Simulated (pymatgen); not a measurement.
# TiCr₂ seen with X-rays and with neutrons

TiCr₂, hexagonal, space group P6₃/mmc (No. 194), with a = 4.932 Å and c = 8.005 Å. Both patterns were computed from this one structure by kinematic theory, for X-rays of 1.1635 Å and neutrons of 1.494 Å (nuclear scattering alone). The axis Q = 4π sin θ/λ doesn’t depend on the wavelength, so lines of the same planes stand at the same place.

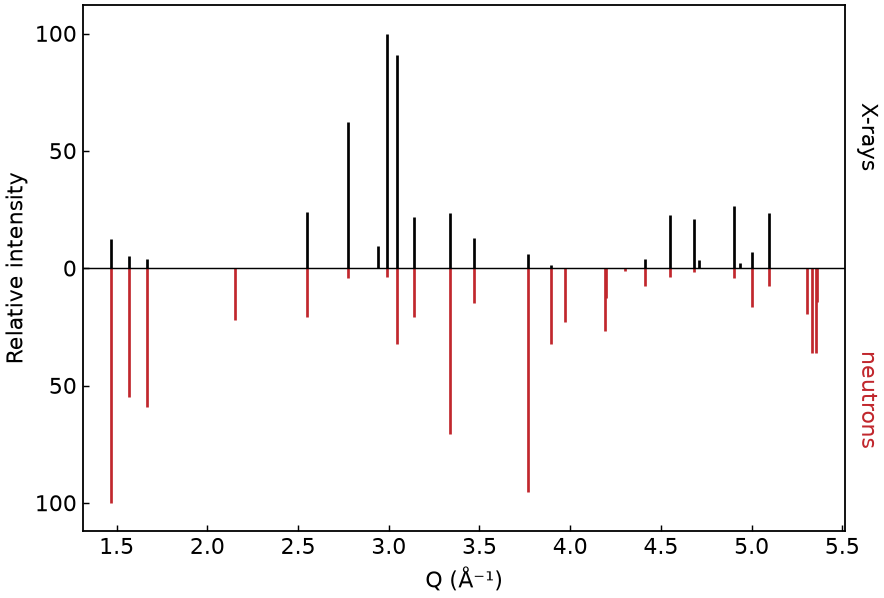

In the range that both cover, (112) (d = 2.099 Å) is the strongest line with X-rays and (100) (d = 4.271 Å) with neutrons. (203) goes from 6 % with X-rays to 95 % with neutrons. (112) goes from 100 % with X-rays to 4 % with neutrons. X-rays scatter from electrons, so Cr with 24 of them outweighs Ti with 22, and the atoms' scattering falls off towards high Q. Neutrons scatter from nuclei, without such a fall-off, and with scattering lengths that have nothing to do with the number of electrons: 3.6 fm for Cr and −3.4 fm for Ti. The negative sign of Ti means a phase opposite to that of the other nuclei. Both patterns are scaled to their strongest line in the range shown; lines under about 1 % are missing.

What the underlying runs cost (pymatgen, TiCr2), all on 1 thread of Arm Neoverse V1, shared host:

| run | wall time |
| --- | --- |
| X-ray powder pattern | 1.4 s |
| neutron powder pattern | 1.4 s |
